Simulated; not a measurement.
# C: symmetry broken, then relaxed and further scans, part 4 of 4

The task, for C: disturb the structure and relax it again and break the symmetry and see whether a relaxation comes back.

DFT r2SCAN, scalar-relativistic, plane waves, PAW. The steps go on from the part before.

## Step 9: Relaxation of the disturbed structure

A COD entry behind a cell of this session may itself be a prediction, so a difference from it is no test against experiment.

input.yaml reads:

```yaml
crystal:
  lattice:
    - [-2.5031934983, 0.0, 4.1688841647]
    - [-2.5031934983, 0.0, -4.1688841647]
    - [2.5031934982, -4.3356583202, 0.0]
  atoms:
    - { symbol: C, position: [0.3734343286, 0.3015307127, 0.1570696401] }
    - { symbol: C, position: [0.3553337242, 0.2880325339, 0.664169105] }
    - { symbol: C, position: [0.8597399062, 0.8055432187, 0.1653681701] }
    - { symbol: C, position: [0.8618825011, 0.7946339577, 0.667026959] }
    - { symbol: C, position: [0.4794226818, 0.9167399131, 0.3412556489] }
    - { symbol: C, position: [0.4613275006, 0.8726615365, 0.8355752167] }
    - { symbol: C, position: [0.9319567524, 0.3721191878, 0.3332513797] }
    - { symbol: C, position: [0.9472499559, 0.4023988033, 0.8304124635] }
    - { symbol: C, position: [0.5514436113, 0.1165138322, 0.1814638056] }
    - { symbol: C, position: [0.5497674312, 0.1141360751, 0.6556883666] }
    - { symbol: C, position: [0.0521978643, 0.6135741688, 0.1693885376] }
    - { symbol: C, position: [0.0415861927, 0.6131609425, 0.6551356293] }
    - { symbol: C, position: [0.6415434671, 0.6908084376, 0.339176198] }
    - { symbol: C, position: [0.6271199589, 0.6961565657, 0.8333168882] }
    - { symbol: C, position: [0.1070224173, 0.1978940413, 0.3308184726] }
    - { symbol: C, position: [0.1589717063, 0.2040960732, 0.8408835191] }
basis:
  ecutwfc: 500
kpoints:
  mp_grid: { grid: [6, 6, 6] }
hamiltonian:
  xc: r2scan
scf:
  occupations: { method: gaussian, width: 0.05 }
output:
  forces: true
  stress: true
  eigenvalues: true
relax:
  adjacent_minimum: "off"
  f_tol: 0.01
  max_steps: 80
  cell: { stress_tol: 0.1 }
```

The run is started by

```console
$ dft run input.yaml --threads 2 --pin off --max-ram 5120MiB --backend cpu --events-out ev --progress --plain --runs-dir out
```

The log of the run:

```text
Warning: RAYON_NUM_THREADS=2 ignored (pool sized by the plan → 2); use --threads N
Engine: dft, aarch64-unknown-linux-gnu
Pseudopotentials: kind: paw
Pseudopotential: C, paw, valence charge 4, recommended cutoff 500 eV (meta_gga), C.paw
Functional definition: r2SCAN
  parameter k0 = 0.174
  parameter k1 = 0.065
  parameter a1 = 4.9479
  exchange = r2scan_x(k0 = k0, k1 = k1, a1 = a1)
  correlation = r2scan_c
Crystal: 16 atoms, lattice volume = 90.490 Å³
Basis set: ecut = 500 eV, 2285 PW (Γ), exchange–correlation on 144×144×160 points (64 copies of the dense FFT grid, shifted against one another)
Bands: 48, of which v1, the nominal top of the filled ones, is band 32 counted from 1 (31 counted from 0)
Symmetry: 1 space group operations
Space group: P1 (ITA 1), of the structure as read, at distance tolerance 4.5e-5 Å
k-points: 112 of 216 (time reversal used)
Non-local potential: C, projectors of the file, l = 0: 2, l = 1: 2, l = 2: 1
PAW form: soft (Blöchl's): semilocal exchange-correlation on the pseudo side does not see the compensation charge
PAW frozen core: C, regenerated for the run's functional (the file was generated under x = pbe(κ = 0.804, μ = 0.2195149727645171), c = pbe(β = 0.06672455060314922))
PAW one-centre angular grid: C, 302 points (default); XC on 239 of its mesh's 2573 points in the sphere
Initial density: superposition of atomic densities (neutral atoms: chi_scale 0, normalization atom), corrected by the library's trained network
Initial wavefunctions: pseudopotential atomic-orbital guess
Functional: x = r2scan, c = r2scan; τ floored in thin density (d = 2e-4 eV/Å³)
SCF iter   1: F=—  HF=-4021.527859 eV  |F-HF|=—  |Δ(HF+E_count)|=         —  Δρ=1.07e-2  dr2=4.42e-2  dr2_τ=3.16e0  ethr=1.77e-3  ⟨swp⟩=6.1  Hψ=23940  notcnv=0  defer=359
preconditioner: auto → Resta (q_TF=auto, 2.575 Å⁻¹)  ε∞=4.1  [insulator: Δε(μ)=2.502 eV  Ē_g=17.724 eV  σ=0.050 eV  W_gap=1.00  n_scr=18 (ndim 8)  ℏωp=31.2 eV  f_vac=0.000  D(μ)=0.00/eV (n_scr^D=0)  ε∞_Penn≈4.1]
SCF iter   2: F=—  HF=-4021.963441 eV  |F-HF|=—  |Δ(HF+E_count)|=   4.36e-1  Δρ=6.93e-3  dr2=1.54e-2  dr2_τ=7.26e-4  ethr=6.91e-5  ⟨swp⟩=2.0  Hψ=10549  notcnv=0  defer=1102
SCF iter   3: F=—  HF=-4021.961277 eV  |F-HF|=—  |Δ(HF+E_count)|=   2.16e-3  Δρ=7.59e-4  dr2=2.11e-4  dr2_τ=1.99e-4  ethr=2.41e-5  ⟨swp⟩=2.4  Hψ=7847  notcnv=0  defer=1102
SCF iter   4: F=—  HF=-4021.961379 eV  |F-HF|=—  |Δ(HF+E_count)|=   1.03e-4  Δρ=2.10e-4  dr2=1.45e-5  dr2_τ=2.22e-6  ethr=3.30e-7  ⟨swp⟩=2.0  Hψ=7805  notcnv=0  defer=1102
SCF iter   5: F=—  HF=-4021.961387 eV  |F-HF|=—  |Δ(HF+E_count)|=   7.41e-6  Δρ=4.92e-5  dr2=1.37e-6  dr2_τ=2.71e-7  ethr=2.26e-8  ⟨swp⟩=2.0  Hψ=7858  notcnv=0  defer=1102
SCF iter   6: F=-4021.961387 eV  HF=-4021.961387 eV  |F-HF|=1.52e-8  |Δ(HF+E_count)|=   1.18e-7  Δρ=9.56e-6  dr2=3.65e-8  dr2_τ=7.77e-9  ethr=1.56e-10  ⟨swp⟩=11.7  Hψ=29992  notcnv=0
SCF 1 converged in 6 iterations: F = -4021.961387 eV  dr2 = 3.65e-8
relax step   1: F+E_penalty+E_count = -4021.96138701 eV  Δ(F+E_penalty+E_count) = +0.000e0 eV  max|allowed force component| = 8.028e0 eV/Å  Δτ_max = 0.0000 Å  P = +7.231 GPa  Ω = 90.490 Å³  (6 SCF iters, dr2 threshold 1.00e-7 eV, accepted)
Crystal: 16 atoms, lattice volume = 90.708 Å³
Initial density: handed on by an earlier stage of this run
Initial wavefunctions: those handed on with the density
iter 1 solved again at ethr=3.40e-4 eV; its pass at ethr=3.10e-3 eV (dr2=2.17e-1 eV) is discarded
SCF iter   1: F=—  HF=-4023.861905 eV  |F-HF|=—  |Δ(HF+E_count)|=         —  Δρ=1.93e-2  dr2=2.15e-1  dr2_τ=3.94e-1  ethr=3.40e-4  ⟨swp⟩=4.7  Hψ=27237  notcnv=0  defer=4
preconditioner: auto → Resta (q_TF=auto, 2.574 Å⁻¹)  ε∞=4.1  [insulator: Δε(μ)=3.309 eV  Ē_g=17.789 eV  σ=0.050 eV  W_gap=1.00  n_scr=18 (ndim 8)  ℏωp=31.2 eV  f_vac=0.000  D(μ)=0.00/eV (n_scr^D=0)  ε∞_Penn≈4.1]
SCF iter   2: F=—  HF=-4023.902676 eV  |F-HF|=—  |Δ(HF+E_count)|=   4.08e-2  Δρ=9.79e-3  dr2=4.50e-2  dr2_τ=1.26e-3  ethr=3.36e-4  ⟨swp⟩=3.7  Hψ=10104  notcnv=0  defer=77
SCF iter   3: F=—  HF=-4023.898855 eV  |F-HF|=—  |Δ(HF+E_count)|=   3.82e-3  Δρ=1.35e-3  dr2=7.45e-4  dr2_τ=2.16e-4  ethr=7.02e-5  ⟨swp⟩=2.9  Hψ=10156  notcnv=0  defer=126
SCF iter   4: F=—  HF=-4023.899095 eV  |F-HF|=—  |Δ(HF+E_count)|=   2.40e-4  Δρ=2.80e-4  dr2=4.38e-5  dr2_τ=6.89e-6  ethr=1.16e-6  ⟨swp⟩=2.6  Hψ=9046  notcnv=0  defer=126
SCF iter   5: F=—  HF=-4023.899114 eV  |F-HF|=—  |Δ(HF+E_count)|=   1.87e-5  Δρ=5.40e-5  dr2=1.79e-6  dr2_τ=2.85e-7  ethr=6.84e-8  ⟨swp⟩=2.9  Hψ=8993  notcnv=0  defer=126
SCF iter   6: F=-4023.899115 eV  HF=-4023.899115 eV  |F-HF|=1.70e-8  |Δ(HF+E_count)|=   7.95e-7  Δρ=1.04e-5  dr2=7.08e-8  dr2_τ=1.73e-8  ethr=2.50e-9  ⟨swp⟩=9.8  Hψ=26995  notcnv=0
SCF 2 converged in 6 iterations: F = -4023.899115 eV  dr2 = 7.08e-8
relax step   2: F+E_penalty+E_count = -4023.89911480 eV  Δ(F+E_penalty+E_count) = -1.938e0 eV  max|allowed force component| = 2.715e0 eV/Å  Δτ_max = 0.0943 Å  P = +0.925 GPa  Ω = 90.708 Å³  energy of the carried Pulay correction = -1.054e-4 eV  (6 SCF iters, dr2 threshold 1.60e-6 eV, accepted)
Crystal: 16 atoms, lattice volume = 90.112 Å³
Basis set: ecut = 500 eV, 2275 PW (Γ), exchange–correlation on 144×144×160 points (64 copies of the dense FFT grid, shifted against one another)
iter 1 solved again at ethr=3.04e-4 eV; its pass at ethr=3.10e-3 eV (dr2=1.95e-1 eV) is discarded
SCF iter   1: F=—  HF=-4024.407602 eV  |F-HF|=—  |Δ(HF+E_count)|=         —  Δρ=1.72e-2  dr2=1.94e-1  dr2_τ=2.78e-1  ethr=3.04e-4  ⟨swp⟩=5.4  Hψ=28065  notcnv=0  defer=22
preconditioner: auto → Resta (q_TF=auto, 2.577 Å⁻¹)  ε∞=4.0  [insulator: Δε(μ)=3.466 eV  Ē_g=17.928 eV  σ=0.050 eV  W_gap=1.00  n_scr=18 (ndim 8)  ℏωp=31.3 eV  f_vac=0.000  D(μ)=0.00/eV (n_scr^D=0)  ε∞_Penn≈4.0]
SCF iter   2: F=—  HF=-4024.428039 eV  |F-HF|=—  |Δ(HF+E_count)|=   2.04e-2  Δρ=8.69e-3  dr2=4.11e-2  dr2_τ=9.26e-4  ethr=3.04e-4  ⟨swp⟩=3.6  Hψ=9793  notcnv=0  defer=206
SCF iter   3: F=—  HF=-4024.419541 eV  |F-HF|=—  |Δ(HF+E_count)|=   8.50e-3  Δρ=9.85e-4  dr2=3.94e-4  dr2_τ=2.02e-4  ethr=6.42e-5  ⟨swp⟩=2.6  Hψ=9578  notcnv=0  defer=294
SCF iter   4: F=—  HF=-4024.419674 eV  |F-HF|=—  |Δ(HF+E_count)|=   1.33e-4  Δρ=2.21e-4  dr2=2.56e-5  dr2_τ=2.21e-6  ethr=6.15e-7  ⟨swp⟩=2.3  Hψ=8674  notcnv=0  defer=294
SCF iter   5: F=-4024.419686 eV  HF=-4024.419685 eV  |F-HF|=7.34e-8  |Δ(HF+E_count)|=   1.13e-5  Δρ=3.39e-5  dr2=6.74e-7  dr2_τ=1.12e-7  ethr=2.50e-9  ⟨swp⟩=10.1  Hψ=32200  notcnv=0
SCF 3 converged in 5 iterations: F = -4024.419686 eV  dr2 = 6.74e-7
relax step   3: F+E_penalty+E_count = -4024.41968556 eV  Δ(F+E_penalty+E_count) = -5.206e-1 eV  max|allowed force component| = 6.828e-1 eV/Å  Δτ_max = 0.0610 Å  P = +1.854 GPa  Ω = 90.112 Å³  energy of the carried Pulay correction = +1.828e-4 eV  (5 SCF iters, dr2 threshold 1.60e-6 eV, accepted)
[... 10 lines left out ...]
relax step   4: F+E_penalty+E_count = -4024.41745488 eV  Δ(F+E_penalty+E_count) = +2.231e-3 eV  max|allowed force component| = 3.460e-2 eV/Å  Δτ_max = 0.0131 Å  P = -6.874 GPa  Ω = 91.921 Å³  energy of the carried Pulay correction = -6.866e-4 eV  (5 SCF iters, dr2 threshold 1.60e-6 eV, rejected (line search))
[... 12 lines left out ...]
relax step   5: F+E_penalty+E_count = -4024.44970858 eV  Δ(F+E_penalty+E_count) = -3.002e-2 eV  max|allowed force component| = 1.047e-1 eV/Å  Δτ_max = 0.0110 Å  P = +0.552 GPa  Ω = 90.382 Å³  energy of the carried Pulay correction = +5.221e-5 eV  (7 SCF iters, accepted)
[... 7 lines left out ...]
relax step   6: F+E_penalty+E_count = -4024.45096040 eV  Δ(F+E_penalty+E_count) = -1.252e-3 eV  max|allowed force component| = 3.587e-3 eV/Å  Δτ_max = 0.0034 Å  P = -0.008 GPa  Ω = 90.493 Å³  energy of the carried Pulay correction = -1.585e-6 eV  (3 SCF iters, dr2 threshold 1.60e-6 eV, accepted)
Initial wavefunctions: pseudopotential atomic-orbital guess (no wavefunctions were taken with the density)
iter 1 solved again at ethr=2.08e-8 eV; its pass at ethr=3.10e-3 eV (dr2=1.33e-5 eV) is discarded
SCF iter   1: F=—  HF=-4024.450960 eV  |F-HF|=—  |Δ(HF+E_count)|=         —  Δρ=4.34e-5  dr2=9.83e-7  dr2_τ=4.11e-7  ethr=2.08e-8  ⟨swp⟩=4.1  Hψ=40875  notcnv=0
preconditioner: auto → Resta (q_TF=auto, 2.575 Å⁻¹)  ε∞=4.1  [insulator: Δε(μ)=3.596 eV  Ē_g=17.875 eV  σ=0.050 eV  W_gap=1.00  n_scr=18 (ndim 8)  ℏωp=31.2 eV  f_vac=0.000  D(μ)=0.00/eV (n_scr^D=0)  ε∞_Penn≈4.1]
SCF iter   2: F=—  HF=-4024.450960 eV  |F-HF|=—  |Δ(HF+E_count)|=   2.72e-8  Δρ=2.50e-5  dr2=3.16e-7  dr2_τ=1.42e-8  ethr=1.54e-9  ⟨swp⟩=2.1  Hψ=7620  notcnv=0
SCF iter   3: F=—  HF=-4024.450961 eV  |F-HF|=—  |Δ(HF+E_count)|=   1.14e-7  Δρ=4.08e-6  dr2=9.33e-9  dr2_τ=3.47e-9  ethr=4.93e-10  ⟨swp⟩=2.0  Hψ=8964  notcnv=0
SCF iter   4: F=-4024.450961 eV  HF=-4024.450961 eV  |F-HF|=1.27e-10  |Δ(HF+E_count)|=   2.81e-9  Δρ=8.21e-7  dr2=2.52e-10  dr2_τ=2.08e-11  ethr=1.00e-12  ⟨swp⟩=4.6  Hψ=22190  notcnv=0
SCF 7 converged in 4 iterations: F = -4024.450961 eV  dr2 = 2.52e-10
relax step   7: F+E_penalty+E_count = -4024.45096054 eV  Δ(F+E_penalty+E_count) = -1.399e-7 eV  max|allowed force component| = 3.643e-3 eV/Å  Δτ_max = 0.0000 Å  P = -0.011 GPa  Ω = 90.493 Å³  stress off target by 4.28e-2 GPa  SCF on the basis re-selected at this cell (its energy is not comparable with the rows above)  (4 SCF iters)
basis re-selected at this cell: Δ(F+E_penalty+E_count) = -1.399e-7 eV, ΔP = -0.003 GPa vs the last step (what re-selecting the basis moved, of the pressure what is left beyond the Pulay correction that the steps carried, after the strain that the cell walked since its last selection, with what the two solves' SCF thresholds leave and, on support functions, any second-order correction that the steps lacked; it is no measure of the basis error at this ecutwfc). This SCF's stress stands 4.28e-2 GPa from its target on what of the cell is left free (relax.cell.stress_tol is 1.00e-1 GPa) and its largest allowed force component is 3.64e-3 eV/Å (relax.f_tol is 1.00e-2 eV/Å): within both
SCF converged after 4 iterations
Free energy (F): -4024.450961 eV
Harris-Foulkes:  -4024.450961 eV  (|F-HF|=1.27e-10)
Internal energy: -4024.450961 eV  (E = F + TS)
E sigma→0 (E₀):  -4024.450961 eV
Fermi energy:    15.440353 eV
--- Per-component energies (eV) ---
  E_band       = 244.434755
  E_kinetic    = 1475.109411
  E_local      = -974.925743  (includes V_loc(G=0)·N_el)
  E_nonlocal   = 420.765667
  E_hartree    = 216.634223
  E_xc         = -767.467474
  E_vxc        = -1060.560480  (∫ρ·V_xc dr)
  E_paw        = -1611.588021  (= ΣΔE_a)
  E_vpaw       = -105.187636  (= ΣTr[D̂ρ^β])
  E_aug_tail   = 0.000068  (compensation charges beyond the density's cutoff)
  E_vtau       = 55.965055  (kinetic-family band-sum trace: ∫τ·v_τ [+ j·A + Jᵃ·Aᵃ] dr)
  E_ewald      = -2782.582711
  E_core_change = -0.396380  (= ΣΔE_core)
  E_smearing   = -0.000000  (= −TS)
  E_closure    = -0.000000  (closes the sum)
  Σ components = -4024.450961   (vs F -4024.450961, Δ=0.00e0)
--- Forces (eV/Å), atoms counted from 1 ---
  atom   1  C     -0.00153916     0.00065407     0.00171231
  atom   2  C      0.00154909     0.00147208     0.00125710
  atom   3  C      0.00296234    -0.00037249     0.00066336
  atom   4  C      0.00011601    -0.00028269    -0.00074577
  atom   5  C     -0.00222545    -0.00130110     0.00364292
  atom   6  C     -0.00248160    -0.00053707     0.00073036
  atom   7  C     -0.00244312     0.00011392    -0.00060211
  atom   8  C     -0.00364065    -0.00243797    -0.00107315
  atom   9  C      0.00239290    -0.00048475    -0.00327599
  atom  10  C     -0.00154447     0.00056121    -0.00130478
  atom  11  C      0.00129481    -0.00061680    -0.00064873
  atom  12  C      0.00225775     0.00255217    -0.00087550
  atom  13  C      0.00200428    -0.00065748     0.00044136
  atom  14  C      0.00052703    -0.00062421     0.00225629
  atom  15  C     -0.00003975     0.00321631    -0.00296649
  atom  16  C      0.00080994    -0.00125522     0.00078903
  max |Σ_I F_I| component: 2.10e-7 eV/Å
--- Stress (GPa, compression-positive) ---
       -0.001183      -0.004210      -0.013265
       -0.004210       0.005172       0.007280
       -0.013265       0.007280      -0.037866
  P = ⅓ Tr σ = -0.0113 GPa (-0.113 kbar)
--- Band table (eV; the first three rows and the last of 112) ---
  k-point 0: bands = ["-9.3945", "-3.9497", "-3.6527", "-2.3801", "-2.3797", "-2.3796", "-2.3793", "-1.9073", "-0.7351", "-0.0700", "-0.0694", "-0.0694", "-0.0691", "1.4483", "2.9929", "3.8929", "6.8059", "7.4229", "8.2404", "8.2408", "8.2410", "8.2412", "8.5217", "8.5223", "8.5226", "8.5230", "10.3034", "10.3708", "10.3717", "13.1428", "13.6417", "13.6426", "18.3850", "18.8829", "18.8836", "19.2627", "19.8495", "19.8498", "19.8502", "19.8503", "20.4811", "20.4812", "20.4816", "20.4822", "22.1060", "22.2322", "22.4000", "22.4863"]
  k-point 1: bands = ["-9.2138", "-5.0764", "-3.4880", "-2.6107", "-2.6103", "-2.6103", "-2.6099", "-0.5698", "-0.5548", "0.3233", "0.4384", "0.4388", "0.4389", "0.4391", "3.3278", "4.3736", "6.9726", "7.4557", "7.4562", "7.4563", "7.4565", "8.1568", "8.6799", "8.6805", "8.6807", "8.6812", "9.4570", "9.9968", "10.4634", "12.8556", "12.8711", "13.3055", "18.4571", "18.9967", "19.3706", "19.5797", "20.3672", "20.3677", "20.3680", "20.3683", "21.0536", "21.0540", "21.0542", "21.0546", "22.2714", "22.3494", "22.5171", "22.6991"]
  k-point 2: bands = ["-8.6741", "-6.5611", "-2.9955", "-2.9404", "-2.9401", "-2.9400", "-2.9397", "-1.0591", "-0.0876", "1.0632", "1.5082", "1.5086", "1.5087", "1.5089", "2.9105", "6.0701", "6.0705", "6.0706", "6.0709", "6.5010", "7.3303", "7.4593", "8.7214", "8.7220", "8.7223", "8.7227", "9.1435", "9.5673", "10.9296", "11.0165", "12.1197", "12.5208", "18.6370", "19.0075", "20.2271", "20.4603", "20.9486", "20.9489", "20.9493", "20.9498", "21.6921", "22.1136", "23.0269", "23.0274", "23.0277", "23.0280", "23.3491", "24.0289"]
  k-point 111: bands = ["-6.0623", "-6.0619", "-6.0618", "-6.0616", "-4.7143", "-4.7143", "0.3470", "0.3471", "0.6402", "0.6402", "3.5867", "3.5867", "4.0190", "4.0190", "5.3954", "5.3954", "5.7261", "5.7265", "5.7265", "5.7269", "7.6236", "7.6239", "7.6242", "7.6243", "7.7446", "7.7447", "8.2025", "8.2027", "9.6208", "9.6212", "9.6213", "9.6215", "18.4227", "18.4228", "20.0270", "20.0273", "20.0275", "20.0277", "23.6523", "23.6528", "23.6531", "23.6539", "23.9012", "23.9017", "24.0045", "24.0046", "24.7576", "24.7579"]
--- Relaxed structure (6 steps of the walk, 5 accepted, 1 SCFs on fresh bases) ---
  F+E_penalty+E_count = -4024.45096054 eV   max|allowed force component| = 3.643e-3 eV/Å   (the final SCF, on the basis selected at the relaxed cell)
  cell:  # Å, volume = 90.4930 Å³
    - [-2.5031637852467976, -4.4749526887339756e-5, 4.168960002226317]
    - [-2.5032658709987348, 2.157359261204922e-5, -4.1690212992977695]
    - [2.503194757074927, -4.33565607237344, 6.513670732146486e-5]
  atoms:
    - { symbol: C, position: [0.3647067953288969, 0.30197934585858377, 0.16667430029663288] }
    - { symbol: C, position: [0.3647214387448407, 0.3019922912927474, 0.6666887812868888] }
    - { symbol: C, position: [0.8647228311659266, 0.8019919948629346, 0.16666534035743064] }
    - { symbol: C, position: [0.8647065195991533, 0.8019711695171817, 0.6666591071154285] }
    - { symbol: C, position: [0.448000986998031, 0.8852875757596073, 0.3333170942114389] }
    - { symbol: C, position: [0.44801367821577165, 0.8852839713864193, 0.8333320444054089] }
    - { symbol: C, position: [0.9480324912112504, 0.3852878452565869, 0.33333949304878685] }
    - { symbol: C, position: [0.9479983805141546, 0.38525760904381834, 0.8333144263446594] }
    - { symbol: C, position: [0.5519786811878183, 0.1146991563601299, 0.16666646330143828] }
    - { symbol: C, position: [0.5519433207485548, 0.11467644973051952, 0.6666632969503268] }
    - { symbol: C, position: [0.051955454607203855, 0.6146847929491803, 0.16665260919277827] }
    - { symbol: C, position: [0.051967343745542405, 0.6146964434187627, 0.666676211621534] }
    - { symbol: C, position: [0.6353095548992617, 0.698049774848077, 0.3333240032871147] }
    - { symbol: C, position: [0.6353080304972732, 0.6980557214999225, 0.8333335010069608] }
    - { symbol: C, position: [0.13533510649858965, 0.19804902132487687, 0.33336191199745674] }
    - { symbol: C, position: [0.13529938593773289, 0.19803683699065233, 0.8333314155757154] }
```

Wall time 6.5 min (2 threads of Arm Neoverse V1, shared host); peak memory 0.87 GiB.

The steps of the relaxation:

```csv
step,E - E(step 1) (eV/cell),largest force component (eV/Å),pressure (GPa),volume (Å³)
1,0.0000,8.0284,7.23,90.49
2,-1.9377,2.7152,0.93,90.71
3,-2.4583,0.6828,1.85,90.11
4,-2.4561,0.0346,-6.87,91.92
5,-2.4883,0.1047,0.55,90.38
6,-2.4896,0.0036,-0.01,90.49
7,-2.4896,0.0036,-0.01,90.49
```

Step 1 is the start. Step 7 repeats the geometry before it on a plane-wave basis chosen anew for that cell, so its energy need not be comparable with the rows above. Step 4 was tried and not accepted.

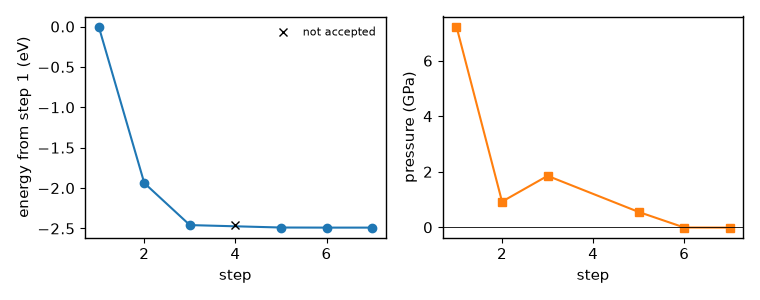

Energy and pressure along the relaxation.

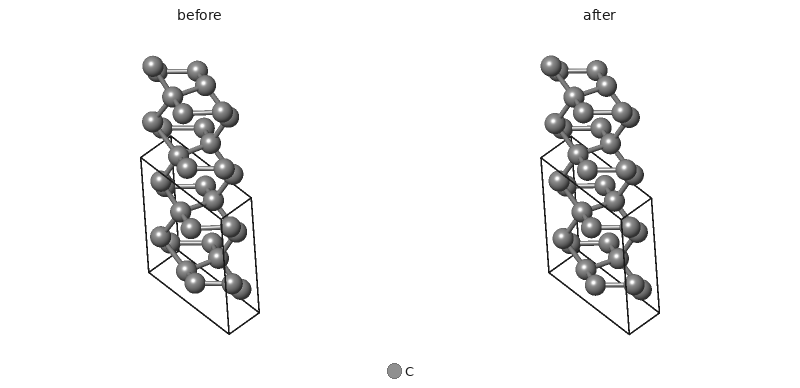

Before and after, at one scale.

|  | before | after | change |
| --- | --- | --- | --- |
| a (Å) | 4.863 | 4.863 | 0.0 % |
| b (Å) | 4.863 | 4.863 | 0.0 % |
| c (Å) | 5.006 | 5.006 | 0.0 % |
| volume (Å³/atom) | 5.66 | 5.66 | 0.0 % |
| shortest distance (Å) | 1.390 | 1.537 | +10.6 % |
| space group (0.01 Å) | P1 | P6_3/mmc | changed |

## Step 10: Outcome

What follows sums up all 4 parts. Changes of volume or cell count from the first structure of part 1.

```
                                                                           quantity                                            value
                    cost of the disturbance (symmetry broken, then relaxed, step 3)                                    24.8 meV/atom
  end of the relaxation, from the reference (symmetry broken, then relaxed, step 3)                                    +0.0 meV/atom
                          final space group (symmetry broken, then relaxed, step 3)  P6_3/mmc (tolerance 0.05 Å; reference P6_3/mmc)
                              volume change (symmetry broken, then relaxed, step 3)                                          +0.02 %
                  cost of the disturbance (test of stability by relaxation, step 7)                                   155.6 meV/atom
end of the relaxation, from the reference (test of stability by relaxation, step 7)                                    +0.0 meV/atom
                        final space group (test of stability by relaxation, step 7)  P6_3/mmc (tolerance 0.05 Å; reference P6_3/mmc)
                            volume change (test of stability by relaxation, step 7)                                          +0.00 %
```

In words: Symmetry broken, then relaxed, step 3: the relaxation returns to the undisturbed structure, within 1.5 meV/atom: a sign of a true local minimum against this disturbance. Test of stability by relaxation, step 7: it comes back to the reference (within 1.5 meV/atom), so the structure resists this disturbance.
